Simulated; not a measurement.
# BSiHO (triplet): correlated methods under varied settings at distance O2–Si3 = 2.017 Å

Aim: run BSiHO (triplet) at one geometry under a spread of methods and options, and see what each costs and gives.

Program: an electronic-structure code, Gaussian basis. Level of theory: the settings change from run to run. These are calculated values, not measurements.

13 further runs of the same task are left out: 12 that didn't finish, 1 set aside as unsound or not needed.

### Step 1. The system

The geometry derives from a PBE0/def2-TZVP stationary point (not a proven minimum). One bond is set to the value named and the two fragments are kept rigid.

4 atoms, charge 0, spin multiplicity 3.

Atoms are counted from 1 here; the program's logs count them from 0.

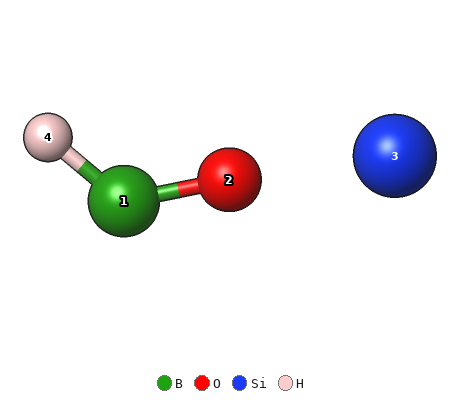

The structure; boron green, oxygen red, silicon blue, hydrogen pink; atoms are numbered from 1 in the order of the file.

Coordinates:

```xyz
4

B     0.0000   -0.2927    0.9455
O     0.0000   -0.1747   -0.3504
Si    0.0000   -0.1057   -2.3662
H     0.0000    0.5731    1.7710
```

### Step 2. MP2 on UHF/cc-pVDZ

Contents of in.yaml:

```yaml
crystal:
  periodic: [false, false, false]
  atoms:
    - {symbol: B, position_ang: [0.000011, -0.292656, 0.945536]}
    - {symbol: O, position_ang: [-0.000019, -0.174672, -0.350356]}
    - {symbol: Si, position_ang: [0.000006, -0.105724, -2.366178]}
    - {symbol: H, position_ang: [0.000003, 0.573051, 1.770999]}
basis:
  gaussian: {orbitals: cc-pVDZ}
magnetization: {spin_polarized: true, initial_magnetization: 2}
correlation: {method: mp2, electrons: outside_noble_gas}
scf: {lower_state_search: off}
```

On the command line:

```console
$ dft run in.yaml --threads 1 --pin off --events-out ev --progress --plain --max-ram 2393MiB
```

Log:

```text
Functional definition: HF
  name "HF"
  cite "Fock, Z. Phys. 61, 126 (1930) doi:10.1007/BF01340294"
  parent pbe
  exchange = exact_x
  correlation = 0
these checks for a lower state are left out or cut short: stability, starts, cluster_reference, orbital_swaps, neighbouring_geometries, increment
488 factors; integrals over basis functions are off by at most 9.0e-4 eV
mean field evaluation 1: about -10581.8516 eV, gradient 2.3e1 eV
mean field evaluation 2: about -10581.9223 eV, gradient 2.3e1 eV
mean field evaluation 4: about -10584.6415 eV, gradient 2.9e0 eV
mean field evaluation 8: about -10584.8358 eV, gradient 2.7e-1 eV
mean field evaluation 16: about -10584.8384 eV, gradient 2.5e-6 eV
mean field -10584.83835769 eV, -388.9856349839 hartree, gradient 2.5e-6 eV, S^2 2.037425; 0 other end points of the search recorded, 0 dependent functions left out
7 core orbitals not correlated: weight in the atoms' cores, before any rotation towards them, 1.000 or more for the frozen orbitals, at most 0.000 for the correlated occupied ones
reference -10584.83835769 eV, -388.9856349839 hartree; 8, 6 occupied and 36, 38 virtual orbitals, 488 factors
second order -8.55986831 eV of doubles, -0.00000000 eV of singles
Total energy: -10593.39822600 eV, -389.3002043423 hartree
Checks for a lower state left out: stability, starts, cluster_reference, orbital_swaps, neighbouring_geometries, increment
```

Run time: 1.2 s. Hardware: 1 thread of Intel Xeon at 2.50GHz, shared host.

From the report: ⟨S²⟩ of the determinant 2.037 (pure triplet: 2.00).

### Step 3. CCSD on ROHF/6-31G

Edit in.yaml of step 2 so:

```diff
@@ -8,5 +8,5 @@
 basis:
-  gaussian: {orbitals: cc-pVDZ}
-magnetization: {spin_polarized: true, initial_magnetization: 2}
-correlation: {method: mp2, electrons: outside_noble_gas}
-scf: {lower_state_search: off}
+  gaussian: {orbitals: 6-31G}
+magnetization: {spin_polarized: false, initial_magnetization: 2}
+correlation: {method: ccsd, electrons: outside_noble_gas}
+output: {forces: true}
```

The command is unchanged.

Log:

```text
Functional definition: HF
  name "HF"
  cite "Fock, Z. Phys. 61, 126 (1930) doi:10.1007/BF01340294"
  parent pbe
  exchange = exact_x
  correlation = 0
373 factors; integrals over basis functions are off by at most 2.6e-4 eV
mean field evaluation 1: about -10580.1752 eV, gradient 3.2e1 eV
mean field evaluation 2: about -10580.1791 eV, gradient 3.2e1 eV
mean field evaluation 4: about -10582.6708 eV, gradient 2.4e0 eV
mean field evaluation 8: about -10582.7045 eV, gradient 7.3e-2 eV
mean field evaluation 16: about -10582.7658 eV, gradient 1.7e-1 eV
mean field evaluation 32: about -10582.7047 eV, gradient 4.6e-2 eV
mean field evaluation 64: about -10582.9058 eV, gradient 3.2e-1 eV
mean field evaluation 96: about -10582.4606 eV, gradient 3.3e0 eV
mean field evaluation 128: about -10579.0287 eV, gradient 1.4e1 eV
mean field evaluation 160: about -10579.8677 eV, gradient 6.3e0 eV
mean field evaluation 192: about -10577.4373 eV, gradient 1.6e-3 eV
mean field evaluation 224: about -10582.7051 eV, gradient 5.9e-4 eV
mean field evaluation 256: about -10580.5081 eV, gradient 2.5e0 eV
mean field evaluation 288: about -10578.8234 eV, gradient 1.8e1 eV
mean field evaluation 320: about -10580.0430 eV, gradient 2.3e-2 eV
mean field evaluation 352: about -10581.6268 eV, gradient 4.6e-3 eV
mean field evaluation 384: about -10580.2320 eV, gradient 1.4e0 eV
mean field evaluation 416: about -10582.7668 eV, gradient 2.5e-1 eV
mean field evaluation 448: about -10579.9301 eV, gradient 4.4e0 eV
mean field evaluation 480: about -10577.2405 eV, gradient 7.8e-1 eV
mean field evaluation 512: about -10580.0430 eV, gradient 9.3e-4 eV
mean field -10582.90737078 eV, -388.9146725239 hartree, gradient 2.8e-6 eV, S^2 2.000000; 13 other end points of the search recorded, 0 dependent functions left out
mean field evaluation 544: about -10582.9973 eV, gradient 5.1e-2 eV
mean field evaluation 576: about -10582.9984 eV, gradient 1.6e-2 eV
determinant -10582.90737078 eV, -388.9146725239 hartree, with singles and doubles -10589.14023593 eV, -389.1437260935 hartree
determinant -10582.76802805 eV, -388.9095517729 hartree, with singles and doubles -10589.22884379 eV, -389.1469823722 hartree
determinant -10582.70514875 eV, -388.9072410012 hartree, with singles and doubles -10588.45863901 eV, -389.1186778687 hartree
determinant -10582.70459027 eV, -388.9072204778 hartree, with singles and doubles -10589.24418032 eV, -389.1475459792 hartree
determinant -10581.62677399 eV, -388.8676114598 hartree, with singles and doubles -10588.01859966 eV, -389.1025067206 hartree
determinant -10580.33858008 eV, -388.8202712069 hartree, with singles and doubles -10586.36486382 eV, -389.0417330495 hartree
determinant -10580.04300943 eV, -388.8094091859 hartree, with singles and doubles -10586.50836045 eV, -389.0470064535 hartree
determinant -10582.90737078 eV, -388.9146725239 hartree, with singles and doubles -10589.19438894 eV, -389.1457161799 hartree
determinant -10582.76802805 eV, -388.9095517729 hartree, with singles and doubles -10589.23756219 eV, -389.1473027675 hartree
determinant -10582.70459027 eV, -388.9072204778 hartree, with singles and doubles -10589.24672819 eV, -389.1476396118 hartree
7 core orbitals not correlated: weight in the atoms' cores, before any rotation towards them, 1.000 or more for the frozen orbitals, at most 0.000 for the correlated occupied ones
reference -10582.70459027 eV, -388.9072204778 hartree; 8, 6 occupied and 18, 20 virtual orbitals, 373 factors
second order -6.05499270 eV of doubles, -0.07565487 eV of singles
cycle   1  -5.93167219 eV  change   -4.8e-1 eV  update   1.0e-1
cycle   2  -6.39088813 eV  change   -4.6e-1 eV  update   4.5e-2
cycle   3  -6.52985566 eV  change   -1.4e-1 eV  update   2.3e-2
cycle   4  -6.52783722 eV  change    2.0e-3 eV  update   1.0e-2
cycle   5  -6.53958980 eV  change   -1.2e-2 eV  update   5.8e-3
cycle   6  -6.53724250 eV  change    2.3e-3 eV  update   3.7e-3
cycle   7  -6.53986838 eV  change   -2.6e-3 eV  update   2.3e-3
cycle   8  -6.54215755 eV  change   -2.3e-3 eV  update   1.3e-3
cycle   9  -6.54139091 eV  change    7.7e-4 eV  update   7.3e-4
cycle  10  -6.54218095 eV  change   -7.9e-4 eV  update   4.2e-4
cycle  11  -6.54207608 eV  change    1.0e-4 eV  update   1.9e-4
cycle  12  -6.54213445 eV  change   -5.8e-5 eV  update   7.6e-5
cycle  13  -6.54212090 eV  change    1.4e-5 eV  update   2.9e-5
cycle  14  -6.54214185 eV  change   -2.1e-5 eV  update   1.4e-5
cycle  15  -6.54214221 eV  change   -3.6e-7 eV  update   6.0e-6
cycle  16  -6.54213777 eV  change    4.4e-6 eV  update   2.1e-6
cycle  17  -6.54213802 eV  change   -2.5e-7 eV  update   1.0e-6
cycle  18  -6.54213800 eV  change    2.5e-8 eV  update   4.6e-7
cycle  19  -6.54213736 eV  change    6.3e-7 eV  update   2.5e-7
WARN: the results are in doubt because among natural orbitals full CI differs from the method by -0.123 eV
the calculation of the forces begins
Total energy: -10589.24672764 eV, -389.1476395915 hartree
Atom 0 at     0.000011    -0.292656     0.945536 Å, force    -0.000105     1.572824    -2.184382 eV/Å
Atom 1 at    -0.000019    -0.174672    -0.350356 Å, force     0.000096    -0.935559     0.718639 eV/Å
Atom 2 at     0.000006    -0.105724    -2.366178 Å, force    -0.000021    -0.027829     0.813544 eV/Å
Atom 3 at     0.000003     0.573051     1.770999 Å, force     0.000030    -0.609436     0.652199 eV/Å
Dipole moment:     0.000009    -0.018100     0.572758 e Å
In doubt: among natural orbitals full CI differs from the method by -0.123 eV
```

It took 14 s on 1 thread of Intel Xeon at 2.50GHz, shared host.

From the report: correlation -6.5421 eV; T1 0.038; largest double amplitude 0.08. Mind the lines of doubt at the end of the log.

### Step 4. MRCISD+Q(relaxed)(6,6)/STO-3G

Edit in.yaml of step 3 so:

```diff
@@ -8,5 +8,4 @@
 basis:
-  gaussian: {orbitals: 6-31G}
+  gaussian: {orbitals: STO-3G}
 magnetization: {spin_polarized: false, initial_magnetization: 2}
-correlation: {method: ccsd, electrons: outside_noble_gas}
-output: {forces: true}
+correlation: {method: fic_mrcisd_q_relaxed, electrons: valence, active_space: {window: {electrons: 6, orbitals: 6}, states: [{multiplicity: 3, weights: [1, 1, 1, 1]}], root: 1}}
```

Same command.

Log:

```text
Functional definition: HF
  name "HF"
  cite "Fock, Z. Phys. 61, 126 (1930) doi:10.1007/BF01340294"
  parent pbe
  exchange = exact_x
  correlation = 0
333 factors; integrals over basis functions are off by at most 4.2e-8 eV
mean field evaluation 1: about -10453.7717 eV, gradient 2.2e1 eV
mean field evaluation 2: about -10453.8331 eV, gradient 2.2e1 eV
mean field evaluation 4: about -10456.0269 eV, gradient 2.2e0 eV
mean field evaluation 8: about -10456.1409 eV, gradient 1.5e-1 eV
mean field evaluation 16: about -10456.0263 eV, gradient 9.4e-1 eV
mean field evaluation 32: about -10454.2601 eV, gradient 3.8e0 eV
mean field evaluation 64: about -10455.9766 eV, gradient 5.2e-1 eV
mean field -10456.14016666 eV, -384.2560636983 hartree, gradient 1.2e-6 eV, S^2 2.000000; 9 other end points of the search recorded, 0 dependent functions left out
[... 1 line left out ...]
state -10457.66946104 eV, -384.3122642303 hartree
state -10456.51538082 eV, -384.2698525643 hartree
state -10456.13634707 eV, -384.2559233309 hartree
state -10454.03693454 eV, -384.1787713435 hartree
contracted CI cycle   1: correlation 0.00000000 eV, 0.0000000000 hartree, residual 1.14e1 eV
contracted CI cycle   2: correlation -2.54724629 eV, -0.0936095748 hartree, residual 3.14e0 eV
contracted CI cycle   3: correlation -2.75290499 eV, -0.1011673923 hartree, residual 1.40e0 eV
contracted CI cycle   4: correlation -2.78582952 eV, -0.1023773466 hartree, residual 6.13e-1 eV
contracted CI cycle   5: correlation -2.79306939 eV, -0.1026434070 hartree, residual 2.23e-1 eV
contracted CI cycle   6: correlation -2.79429946 eV, -0.1026886112 hartree, residual 1.03e-1 eV
contracted CI cycle   7: correlation -2.79454187 eV, -0.1026975196 hartree, residual 5.30e-2 eV
contracted CI cycle   8: correlation -2.79461384 eV, -0.1027001644 hartree, residual 2.49e-2 eV
contracted CI cycle   9: correlation -2.79463201 eV, -0.1027008320 hartree, residual 1.23e-2 eV
contracted CI cycle  10: correlation -2.79463674 eV, -0.1027010061 hartree, residual 7.28e-3 eV
contracted CI cycle  11: correlation -2.79463810 eV, -0.1027010559 hartree, residual 3.37e-3 eV
contracted CI cycle  12: correlation -2.79463839 eV, -0.1027010666 hartree, residual 1.61e-3 eV
state -10457.66946104 eV, -384.3122642303 hartree; corrected -10460.68084979 eV, -384.4229307256 hartree
contracted CI cycle   1: correlation 0.00000000 eV, 0.0000000000 hartree, residual 1.10e1 eV
contracted CI cycle   2: correlation -2.52345441 eV, -0.0927352390 hartree, residual 2.74e0 eV
contracted CI cycle   3: correlation -2.71684196 eV, -0.0998421004 hartree, residual 1.13e0 eV
contracted CI cycle   4: correlation -2.74624657 eV, -0.1009226999 hartree, residual 5.70e-1 eV
contracted CI cycle   5: correlation -2.75387270 eV, -0.1012029552 hartree, residual 2.42e-1 eV
contracted CI cycle   6: correlation -2.75522780 eV, -0.1012527542 hartree, residual 1.05e-1 eV
contracted CI cycle   7: correlation -2.75552649 eV, -0.1012637306 hartree, residual 5.14e-2 eV
contracted CI cycle   8: correlation -2.75561244 eV, -0.1012668895 hartree, residual 2.41e-2 eV
contracted CI cycle   9: correlation -2.75563167 eV, -0.1012675960 hartree, residual 1.15e-2 eV
contracted CI cycle  10: correlation -2.75563556 eV, -0.1012677389 hartree, residual 5.28e-3 eV
contracted CI cycle  11: correlation -2.75563649 eV, -0.1012677730 hartree, residual 2.49e-3 eV
contracted CI cycle  12: correlation -2.75563664 eV, -0.1012677785 hartree, residual 1.23e-3 eV
contracted CI cycle  13: correlation -2.75563667 eV, -0.1012677798 hartree, residual 5.48e-4 eV
state -10456.51538082 eV, -384.2698525643 hartree; corrected -10459.51538373 eV, -384.3801006381 hartree
contracted CI cycle   1: correlation 0.00000000 eV, 0.0000000000 hartree, residual 1.11e1 eV
contracted CI cycle   2: correlation -2.54231512 eV, -0.0934283573 hartree, residual 2.89e0 eV
contracted CI cycle   3: correlation -2.75436555 eV, -0.1012210669 hartree, residual 1.30e0 eV
[... 252 lines left out ...]
contracted CI cycle  24: correlation -2.86044198 eV, -0.1051193037 hartree, residual 2.29e-2 eV
contracted CI cycle  25: correlation -2.86045702 eV, -0.1051198565 hartree, residual 1.23e-2 eV
contracted CI cycle  26: correlation -2.86046271 eV, -0.1051200657 hartree, residual 1.18e-2 eV
contracted CI cycle  27: correlation -2.86046848 eV, -0.1051202778 hartree, residual 1.30e-2 eV
contracted CI cycle  28: correlation -2.86048603 eV, -0.1051209228 hartree, residual 3.35e-2 eV
contracted CI cycle  29: correlation -2.86043664 eV, -0.1051191075 hartree, residual 2.83e-2 eV
contracted CI cycle  30: correlation -2.86044817 eV, -0.1051195314 hartree, residual 7.38e-3 eV
contracted CI cycle  31: correlation -2.86044979 eV, -0.1051195908 hartree, residual 3.89e-3 eV
contracted CI cycle  32: correlation -2.86045023 eV, -0.1051196072 hartree, residual 2.21e-3 eV
contracted CI cycle  33: correlation -2.86045037 eV, -0.1051196121 hartree, residual 1.61e-3 eV
contracted CI cycle  34: correlation -2.86045045 eV, -0.1051196153 hartree, residual 1.33e-3 eV
contracted CI cycle  35: correlation -2.86045060 eV, -0.1051196206 hartree, residual 2.48e-3 eV
contracted CI cycle  36: correlation -2.86044945 eV, -0.1051195785 hartree, residual 8.99e-3 eV
contracted CI cycle  37: correlation -2.86045015 eV, -0.1051196040 hartree, residual 1.36e-3 eV
contracted CI cycle  38: correlation -2.86045020 eV, -0.1051196058 hartree, residual 6.47e-4 eV
contracted CI cycle  39: correlation -2.86045021 eV, -0.1051196062 hartree, residual 3.48e-4 eV
state -10455.90523413 eV, -384.2474300872 hartree; corrected -10458.99758814 eV, -384.3610720008 hartree
contracted CI cycle   1: correlation 0.00000000 eV, 0.0000000000 hartree, residual 1.18e1 eV
contracted CI cycle   2: correlation -2.63870262 eV, -0.0969705329 hartree, residual 3.79e0 eV
contracted CI cycle   3: correlation -3.11381241 eV, -0.1144304953 hartree, residual 1.72e0 eV
contracted CI cycle   4: correlation -3.19606430 eV, -0.1174531968 hartree, residual 9.92e-1 eV
contracted CI cycle   5: correlation -3.22018873 eV, -0.1183397531 hartree, residual 4.11e-1 eV
contracted CI cycle   6: correlation -3.22545667 eV, -0.1185333463 hartree, residual 2.45e-1 eV
contracted CI cycle   7: correlation -3.22985692 eV, -0.1186950526 hartree, residual 3.44e-1 eV
contracted CI cycle   8: correlation -3.24709172 eV, -0.1193284198 hartree, residual 9.49e-1 eV
contracted CI cycle   9: correlation -3.18310491 eV, -0.1169769479 hartree, residual 1.02e0 eV
contracted CI cycle  10: correlation -3.20003180 eV, -0.1175989995 hartree, residual 3.34e-1 eV
contracted CI cycle  11: correlation -3.20264955 eV, -0.1176952002 hartree, residual 1.46e-1 eV
contracted CI cycle  12: correlation -3.20326959 eV, -0.1177179862 hartree, residual 6.17e-2 eV
contracted CI cycle  13: correlation -3.20339847 eV, -0.1177227223 hartree, residual 3.56e-2 eV
contracted CI cycle  14: correlation -3.20343412 eV, -0.1177240326 hartree, residual 2.29e-2 eV
contracted CI cycle  15: correlation -3.20345187 eV, -0.1177246847 hartree, residual 1.83e-2 eV
contracted CI cycle  16: correlation -3.20347088 eV, -0.1177253835 hartree, residual 2.46e-2 eV
contracted CI cycle  17: correlation -3.20357969 eV, -0.1177293821 hartree, residual 8.70e-2 eV
contracted CI cycle  18: correlation -3.20328015 eV, -0.1177183742 hartree, residual 6.22e-2 eV
contracted CI cycle  19: correlation -3.20334399 eV, -0.1177207204 hartree, residual 1.70e-2 eV
contracted CI cycle  20: correlation -3.20335169 eV, -0.1177210034 hartree, residual 7.39e-3 eV
contracted CI cycle  21: correlation -3.20335475 eV, -0.1177211156 hartree, residual 7.77e-3 eV
contracted CI cycle  22: correlation -3.20341810 eV, -0.1177234438 hartree, residual 1.59e-1 eV
contracted CI cycle  23: correlation -3.20334803 eV, -0.1177208687 hartree, residual 8.24e-3 eV
contracted CI cycle  24: correlation -3.20334953 eV, -0.1177209241 hartree, residual 3.47e-3 eV
contracted CI cycle  25: correlation -3.20334984 eV, -0.1177209355 hartree, residual 1.96e-3 eV
contracted CI cycle  26: correlation -3.20334995 eV, -0.1177209392 hartree, residual 1.05e-3 eV
state -10454.13805680 eV, -384.1824875182 hartree; corrected -10457.69815062 eV, -384.3133185528 hartree
state -10457.40925391 eV, -384.3027017946 hartree; corrected -10460.63669243 eV, -384.4213079724 hartree
state -10456.35232482 eV, -384.2638603671 hartree; corrected -10459.48114416 eV, -384.3788423568 hartree
state -10455.90523413 eV, -384.2474300872 hartree; corrected -10458.99758814 eV, -384.3610720008 hartree
state -10454.13805680 eV, -384.1824875182 hartree; corrected -10457.69815062 eV, -384.3133185528 hartree
WARN: the results are in doubt because another end's mean lies 0.138 eV lower, and its corrected mean 0.090 eV higher
Total energy: -10459.48114416 eV, -384.3788423568 hartree
In doubt: another end's mean lies 0.138 eV lower, and its corrected mean 0.090 eV higher
```

Wall time 29 s (1 thread of Intel Xeon at 2.50GHz, shared host).

From the report: 400 determinants; active occupations (of the averaged states) 1.96, 1.87, 0.79, 0.59, 0.50, 0.29. The program marks this result as in doubt; its last lines say why.

[end of part 1 of 2]
